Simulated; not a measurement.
# Bands by layer and vacuum level of monolayer InSe, strain -1 %, part 2 of 2

Aim: the bands that angle-resolved photoemission would see on monolayer InSe, strain -1 %, and the vacuum level. Spin–orbit coupling is left out of the bands unless a step names it.

DFT, PBEsol, plane-wave PAW, scalar-relativistic; PAW set soft_1.

So far, gap on the k-mesh (eV): step 2 (relaxation) 1.80.

### Step 3. Bands by layer

The main run: bands along the zone's path, the projected DOS and the planar potential.

Contents of input.yaml:

```yaml
crystal:
  lattice:
    - [3.9599999999, 0.0, 0.0]
    - [-1.9799999999, 3.4294605989, 0.0]
    - [0.0, 0.0, 20.357712]
  atoms:
    - { symbol: Se, position: [0.3333333333, 0.6666666667, 0.6311838042] }
    - { symbol: In, position: [0.6666666667, 0.3333333333, 0.5675691489] }
    - { symbol: In, position: [0.6666666667, 0.3333333333, 0.4325135795] }
    - { symbol: Se, position: [0.3333333333, 0.6666666667, 0.3688993014] }
kpoints:
  mp_grid: { grid: [12, 12, 1] }
scf:
  occupations: { method: fermi_dirac, width: 0.02 }
  n_extra_bands: 8
hamiltonian:
  xc: pbesol
  pseudopotentials: { kind: paw, paw: { folder: soft_1 }, xc_functional: pbe }
output:
  forces: true
  write_potential: true
  volumetric_format: []
  dos:
    projected: true
    de: 0.05
    e_range: [-30, 12]
    method: { smearing: { sigma: 0.12, scheme: gaussian } }
  eigenstates:
    kpoints:
      - [0.33333333, 0.33333333, 0.0]
      - [0.31666667, 0.31666667, 0.0]
      - [0.3, 0.3, 0.0]
      - [0.28333333, 0.28333333, 0.0]
      - [0.26666667, 0.26666667, 0.0]
      - [0.25, 0.25, 0.0]
      # [... 40 more points ...]
      - [0.36666667, 0.26666667, 0.0]
      - [0.35, 0.3, 0.0]
    e_range: [-8.0, 6.0]
    unfold:
      supercell_matrix: [[1, 0, 0], [0, 1, 0], [0, 0, 1]]
      layers:
        axis: 3
        edges: [0.172414, 0.435868, 0.435968, 0.563953, 0.564053, 0.827669]
```

Command:

```bash
$ dft run input.yaml --threads 4 --pin off --max-ram 11264MiB --backend cpu --events-out ev --progress --plain --runs-dir out
```

Numbers of over 12 decimals in the logs are rounded to 6 here.

Log:

```text
Warning: the atoms were moved onto the symmetric positions of the space group found under crystal.symmetry.tolerance 1.0e-5 (fractional; no operation is sought that the atoms, as they stand in a round, miss by more than twice it, and no atom is moved by as much as it), and the run uses the moved positions. Before a round's move an operation carried an atom to 3.84e-6 Å from where it should land, the largest such dist [...]
[...]
Crystal: 4 atoms, lattice volume = 276.471 Å³
Basis set: ecut = 420 eV, 5505 PW (Γ), exchange–correlation on 54×54×288 points (8 copies of the dense FFT grid, shifted against one another)
Bands: 37, of which v1, the nominal top of the filled ones, is band 29 counted from 1 (28 counted from 0)
Symmetry: 12 space group operations
[...]
k-points: 19 of 144 (time reversal used)
[...]
SCF iter   8: F=-21901.249637 eV  HF=-21901.249637 eV  |F-HF|=2.55e-8  |Δ(HF+E_count)|=   6.89e-8  Δρ=4.07e-6  dr2=3.84e-8  ethr=1.72e-10  ⟨swp⟩=17.6  Hψ=6944  notcnv=0
SCF 1 converged in 8 iterations: F = -21901.249637 eV  dr2 = 3.84e-8
[...]
NSCF: frozen V_eff on 48 k-points
[...]
SCF converged after 8 iterations
Free energy (F): -21901.249637 eV
[...]
Internal energy: -21901.249637 eV  (E = F + TS)
E sigma→0 (E₀):  -21901.249637 eV
Fermi energy:    0.048568 eV
[...]
--- Forces (eV/Å), atoms counted from 1 ---
  atom   1  Se     0.00000000     0.00000000     0.06141357
  atom   2  In     0.00000000    -0.00000000     0.05935874
  atom   3  In    -0.00000000    -0.00000000    -0.05935874
  atom   4  Se    -0.00000000     0.00000000    -0.06141357
  max |Σ_I F_I| component: 3.24e-17 eV/Å
--- Band table (eV; the first three rows and the last of 19) ---
  k-point 0: bands = [... 25 lower, -1.2313, -1.1518, -1.1518, -0.9609, 0.9195, 2.0875, 4.3509, 4.3509, ... 4 higher]
  k-point 1: bands = [... 25 lower, -1.5883, -1.3254, -1.2345, -0.9104, 1.3120, 2.5006, 3.9102, 4.4241, ... 4 higher]
  k-point 2: bands = [... 25 lower, -2.2826, -1.5636, -1.4458, -0.8814, 1.8825, 2.7256, 3.7027, 4.5328, ... 4 higher]
  k-point 18: bands = [... 25 lower, -3.7167, -2.6549, -2.1590, -1.9786, 1.6227, 2.4379, 3.1910, 4.1563, ... 4 higher]
```

Wall time 9.7 s (4 threads of Intel Xeon Platinum 8488C (Sapphire Rapids), shared host); peak memory 0.88 GiB; 37 s of CPU time.

The column dr2 measures how far the density is from self-consistency, as an energy; F and HF (Harris–Foulkes) agree once it is small.

Numbers from this step:

```
free energy                                                         : -21901.2496 eV
Fermi energy                                                        : 0.04857 eV
symmetry operations                                                 : 12
gap on the k-mesh                                                   : 1.801 eV
zero of energy                                                      : valence-band maximum
share of occupied states in no projected shell                      : 0.0031 of the occupied states in the window
ionisation potential, upper face                                    : 6.045 eV
upper vacuum level less the lowest empty level (Kohn–Sham affinity) : 4.245 eV
ionisation potential, lower face                                    : 6.045 eV
```

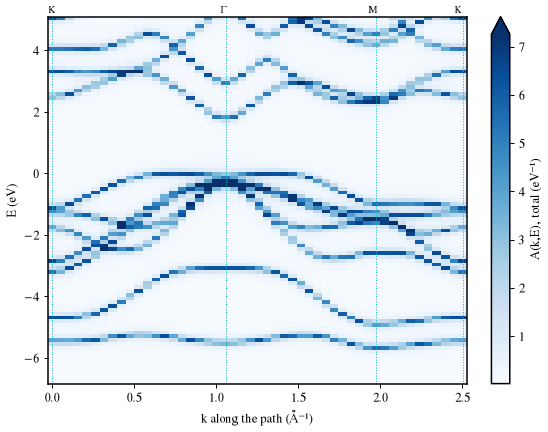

A(k,E), total over k along the path and E. Zero: valence-band maximum.

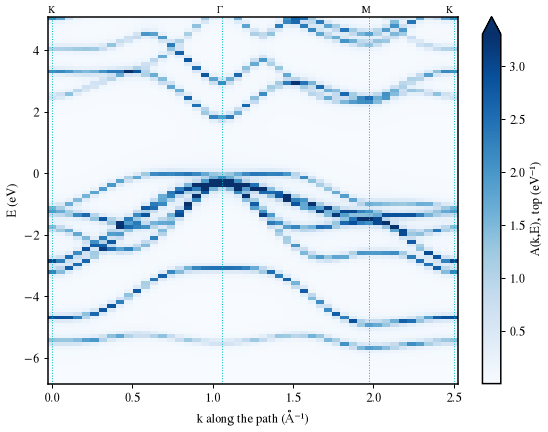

A(k,E), top over k along the path and E. Zero: valence-band maximum.

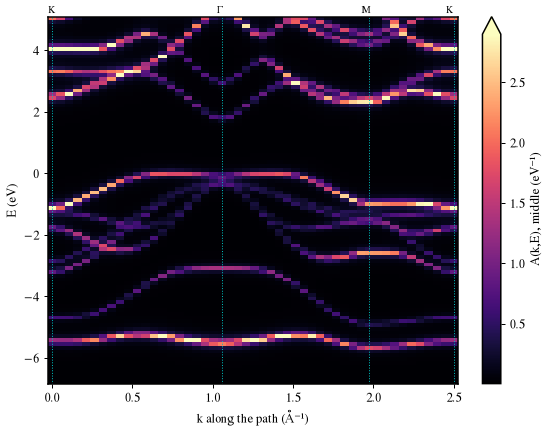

A(k,E), middle over k along the path and E. Zero: valence-band maximum.

Peaks of A(k,E) at the labelled points: for each region the eleven nearest the zero at most, each over 6 % of that point's highest, and the highest may be left out; weight and spread sum the levels within three half widths or 0.3 eV, so near peaks share levels. Peaks of the spectral function, the first 40 of 83 rows:

```csv
point,weight on,E (eV),A (1/eV),weight near the peak,rms spread of levels (eV)
K,total,-5.45,6.267,1,0
K,total,-4.67,6.247,1,0
K,total,-3.19,6.336,1,0
K,total,-2.83,6.457,1,0
K,total,-1.77,6.462,1,0
K,total,-1.27,6.793,2,0.09
K,total,-1.09,6.708,2,0.09
K,total,2.51,6.32,1,0
K,total,3.31,6.215,1,0
K,total,4.07,6.408,1,0
K,total,5.03,6.251,1,0
K,top,-5.45,2.131,0.339,0
K,top,-4.67,2.821,0.452,0
K,top,-3.19,2.666,0.42,0
K,top,-2.83,2.947,0.458,0
K,top,-1.77,2.476,0.383,0
K,top,-1.27,2.889,0.672,0.086
K,top,-1.09,1.643,0.672,0.086
K,top,2.51,1.347,0.213,0
K,top,3.31,2.082,0.336,0
K,top,4.07,1.311,0.204,0
K,top,5.03,2.118,0.339,0
K,middle,-5.45,2.005,0.321,0
K,middle,-4.67,0.605,0.096,0
K,middle,-3.19,1.004,0.16,0
K,middle,-2.83,0.561,0.085,0
K,middle,-1.77,1.509,0.233,0
K,middle,-1.27,1.015,0.656,0.069
K,middle,-1.09,3.421,0.656,0.069
K,middle,2.51,3.624,0.575,0
K,middle,3.31,2.05,0.328,0
K,middle,4.07,3.784,0.593,0
K,middle,5.03,2.012,0.321,0
Γ,total,-5.49,6.333,1,0
Γ,total,-3.09,6.362,1,0
Γ,total,-0.35,16.55,5,0.099
Γ,total,-0.27,16.73,5,0.099
Γ,total,-0.09,7.47,5,0.099
Γ,total,1.81,6.199,1,0
Γ,total,2.97,6.395,1,0
```

The DOS has structure finer than the step of the table below, so its rows give means over 2 eV, whole bins alone (the curve runs from -15.9 to 6.05 eV). Peaks (eV: height): total -13.5: 33.7, -11.3: 5.56, -1.3: 6.25, 5.0: 5.40; Se 4p -2.6: 2.91, -1.6: 4.82, -1.3: 5.16, 0.0: 1.97; In 5p -2.6: 1.83, 4.4: 2.07, 5.0: 3.06, 5.4: 3.12; Se 4s -14.0: 1.41, -11.3: 3.82; In 5s -5.4: 2.59, -4.6: 0.817, 3.1: 1.52.

The DOS by E, zero at the valence-band maximum; means over each step; values in states/eV/cell:

```csv
E (eV),total,Se 4p,In 5p,Se 4s,In 5s,In 4d
-14,10.00,0.0406,0.0470,0.247,0.0162,9.64
-12,1.99,0.0141,0.261,1.31,0.105,0.295
-10,0.0117,1.1e-5,0.00134,0.00822,5.6e-5,0.00204
-8,0,0,0,0,0,0
-6,1.01,0.286,0.121,0.0610,0.527,0.00484
-4,1.03,0.528,0.110,0.0562,0.325,0.00501
-2,3.48,2.51,0.794,0.0447,0.0778,0.0244
0,1.48,1.04,0.320,0.00987,0.0854,0.0101
2,1.14,0.394,0.378,0.0536,0.252,0.00449
4,2.30,0.502,1.07,0.0978,0.376,0.00440
```

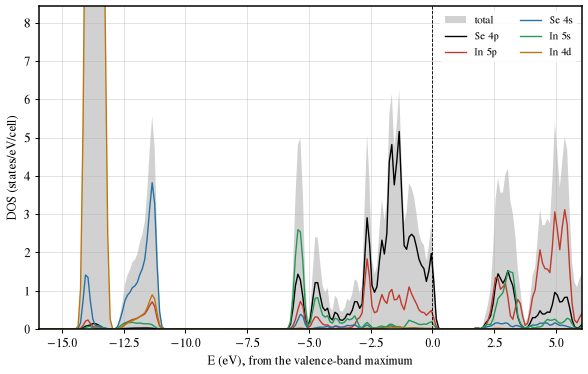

DOS, plotted against E. The peaks of deep states run off the scale.

Simulated valence spectra by photon energy, shown to 13 eV, since a deeper line would dwarf them at some energies; the 100 % can be that line's tail at the edge; this run's widths, added to any smearing of the DOS itself: Gaussian 0.3 eV, Lorentzian 0.2 eV plus 0.05 an eV of depth. The intensity by binding energy, zero at the valence-band maximum; values in % of the maximum within 13 eV:

```csv
binding energy (eV),21.2 eV,40.8 eV,250 eV,1486.7 eV,5950 eV
0,32.9,4.37,8.41,7.15,14.3
2,63.7,8.36,16.1,13.7,26.7
4,12.8,2.40,4.94,4.52,11.8
6,5.39,1.82,3.32,3.26,8.74
8,0.549,1.98,2.26,2.22,3.12
10,0.244,5.08,6.12,5.94,9.26
12,-,26.6,34.3,33.1,58.1
```

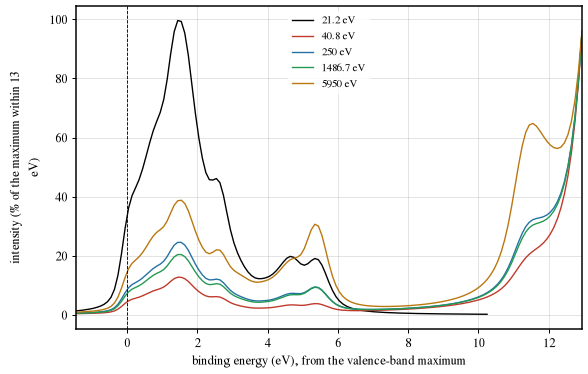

Intensity against binding energy.

Maxima picked by a test of local sharpness, so broad peaks and shoulders can be missing; peaks within 0.45 eV of a curve's cut are left out. Valence peaks, by row:

```csv
photon energy (eV),binding energy (eV),height (% of the maximum within 13 eV),main shell,its share (%)
21.2,5.37,19.16,Se 4p,94.52
21.2,4.67,19.85,Se 4p,96.23
21.2,2.52,46.15,Se 4p,93.73
21.2,1.47,100,Se 4p,97.26
40.8,13.62,227.5,In 4d,99.68
40.8,1.47,12.81,Se 4p,88.16
250,13.67,224.2,In 4d,98.41
250,5.37,9.52,Se 4p,43.27
250,1.47,24.66,Se 4p,89.7
1487,13.67,224.7,In 4d,98.64
1487,5.37,9.399,In 5s,38.24
1487,1.52,20.51,Se 4p,85.16
5950,13.67,214.1,In 4d,94.47
5950,11.52,64.86,Se 4s,69.53
5950,5.37,30.86,In 5s,59.7
5950,2.57,22.15,Se 4p,61.53
5950,1.52,38.92,Se 4p,78.75
```

From the valence-band maximum. Planar mean, electrostatic potential against z:

```csv
z (Å),"planar mean, electrostatic potential (eV)"
0,6.05
2,6.05
4,6.04
6,5.60
8,-4.61
10,2.85
12,-6.33
14,4.76
16,6.04
18,6.05
20,6.05
```

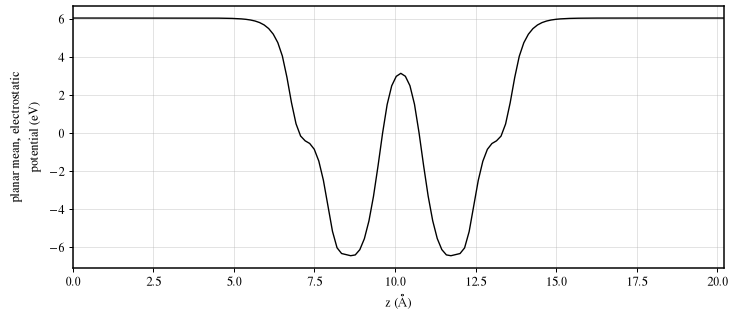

Planar mean, electrostatic potential, plotted against z.

Shapes are the site's partial DOS without matrix elements, which overweights lines from ligand s bands. Intensity against emission energy less the core level's binding energy, zero at the valence-band maximum; read off at these points; values in % of the unpolarised maximum:

```csv
emission energy less the core level's binding energy (eV),Se K-beta valence,"Se K-beta valence, E along x","Se K-beta valence, E along y","Se K-beta valence, E along z",Se L3-N1
-15.0,2.09,2.08,2.08,2.10,15.0
-14.0,2.79,2.83,2.83,2.73,32.3
-13.0,3.08,3.19,3.19,2.86,43.7
-12.0,3.23,3.39,3.39,2.92,88.0
-11.0,3.55,3.73,3.73,3.19,77.5
-10.0,4.20,4.41,4.41,3.78,25.8
-9.0,5.49,5.81,5.81,4.84,11.1
-8.0,7.86,8.47,8.47,6.64,6.43
-7.0,12.6,13.9,13.9,9.94,4.88
-6.0,22.1,25.1,25.1,16.3,6.54
-5.0,33.9,38.4,38.4,25.0,9.04
-4.0,44.1,46.5,46.5,39.3,7.31
-3.0,64.8,62.9,62.9,68.5,6.89
-2.0,93.3,87.0,87.0,106,5.51
-1.4,99.8,92.6,92.6,114,4.93
-1.0,94.6,87.8,87.8,108,3.96
0.0,61.5,53.5,53.5,77.6,2.05
1.0,30.6,25.9,25.9,39.9,1.05
```

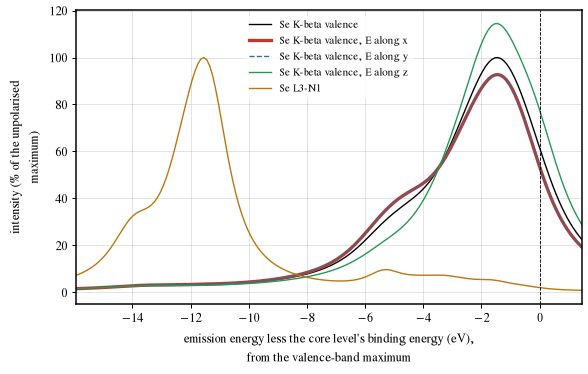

Intensity, plotted against emission energy less the core level's binding energy.

Recipe: projected DOS times atomic cross section and asymmetry factor (unpolarised light, 60° from the beam), occupied states only, Fermi edge at 77 K, a Lorentzian width of 0.2 eV growing by 0.05 eV per eV of binding energy, and a resolution of 0.3 eV. Each atom is damped by exp[−depth/(λ cos θ)], θ = 75° from the normal, λ from the universal curve. Curves are cut 10 eV under the photon energy, above any shell that the free atom's threshold puts out of reach, or at the lower edge of the window: 10.3 eV at 21.2 eV, 16 eV at 40.8 eV, 16 eV at 250 eV, 16 eV at 1486.7 eV and 16 eV at 5950 eV. Matrix elements of the solid and inelastic losses aren't modelled, nor non-dipole terms, which matter above 3 keV.

How the area divides among the shells (%):

```csv
shell,21.2 eV,40.8 eV,250 eV,1486.7 eV,5950 eV
Se 4s,0.0,1.3,6.6,5.7,18.4
Se 4p,96.1,6.4,11.3,9.1,12.7
In 5s,0.1,0.2,1.2,1.6,6.4
In 5p,3.9,0.3,0.6,1.1,2.8
In 4d,0.0,91.8,80.3,82.5,59.7
```

Cross sections used, in Mb an electron:

```csv
shell,21.2 eV,40.8 eV,250 eV,1486.7 eV,5950 eV
Se 4s,-,0.075,0.020,0.0011,6.6e-5
Se 4p,2.0,0.14,0.014,6.9e-4,1.9e-5
In 5s,0.0079,0.041,0.0085,5.0e-4,3.6e-5
In 5p,0.37,0.050,0.0032,2.4e-4,1.1e-5
In 4d,-,2.9,0.070,0.0031,4.1e-5
```

Regions along c: top from 11.5 to 16.8 Å, middle from 8.9 to 11.5 Å. The top region's edge passes close to a layer, so the weights are only a guide.

States with weight above 0.08 nearest the zero at K of the zone, within the window kept, -5.6 to 5.1 eV (levels that the program groups as degenerate share a row):

```csv
E (eV),"weight, total","weight, top","weight, middle"
-4.68,1.00,0.45,0.10
-3.18,1.00,0.42,0.16
-2.83,1.00,0.46,0.09
-1.77,1.00,0.38,0.23
-1.28,1.00,0.44,0.12
-1.10,1.00,0.23,0.54
2.50,1.00,0.21,0.57
3.32,1.00,0.34,0.33
4.07,1.00,0.20,0.59
5.04,1.00,0.34,0.32
```

States with weight above 0.08 nearest the zero at Γ of the zone, within the window kept, -5.6 to 5.1 eV (levels that the program groups as degenerate share a row):

```csv
E (eV),"weight, total","weight, top","weight, middle"
-5.49,1.00,0.19,0.62
-3.09,1.00,0.39,0.21
-0.35,2.00,0.95,0.10
-0.27,2.00,0.96,0.07
-0.08,1.00,0.38,0.24
1.80,1.00,0.43,0.13
2.97,1.00,0.44,0.12
```

States with weight above 0.08 nearest the zero at M of the zone, within the window kept, -5.6 to 5.1 eV (levels that the program groups as degenerate share a row):

```csv
E (eV),"weight, total","weight, top","weight, middle"
-4.89,1.00,0.45,0.10
-2.58,1.00,0.31,0.37
-1.57,1.00,0.43,0.14
-1.47,1.00,0.45,0.10
-1.28,1.00,0.47,0.06
-0.97,1.00,0.28,0.44
2.33,1.00,0.29,0.41
2.47,1.00,0.39,0.22
4.22,1.00,0.36,0.27
4.57,1.00,0.37,0.26
```

The largest force component on a free atom is 0.061 eV/Å. The relaxation held a dispersion term that this run leaves out, so the two needn't agree; the term doesn't enter the levels.

### Step 4. Results

```
ionisation potential          : 6.05 eV
electron affinity (Kohn–Sham) : 4.24 eV
```

The valence top of monolayer InSe, strain -1 % lies 6.05 eV below the vacuum and the lowest empty level 4.24 eV. The gap on the path is indirect, from a point between K and Γ to Γ. At 21.2 eV the valence spectrum has its highest listed peaks within 9.85 eV at 1.5 eV (Se 4p) and 2.5 eV (Se 4p). The shell named is the one with most of the intensity, cross sections included, not always the one with most states there. In the main run, from 1486.7 eV towards hard X-rays the Se 4s share grows by 13 points, as its cross section falls more slowly with photon energy than those of the shells it gains on. The strain counts from the parent's lattice, not from this functional's own. Semilocal functionals put filled localised shells such as In 4d too near the top of the filled states. Spin–orbit coupling is left out, which matters for the heavy atoms here. The affinity uses the Kohn–Sham gap, which is too small, so the true affinity is lower and the true ionisation potential usually higher.

[Logs are printed without paths, hosts, clocks, repeated set-up lines and the standing remarks that a program may print on its own settings, such as how far it seeks lower states.]

[Hosts, paths, dates, database ids (printed as entryN), source tags and the programs' standing remarks are cut or masked in the printed files.]

[Maps of the electrostatic potential energy from the program leave out the sawtooth potential of an applied field or a dipole correction, so their vacuum need not be flat; work functions include it.]
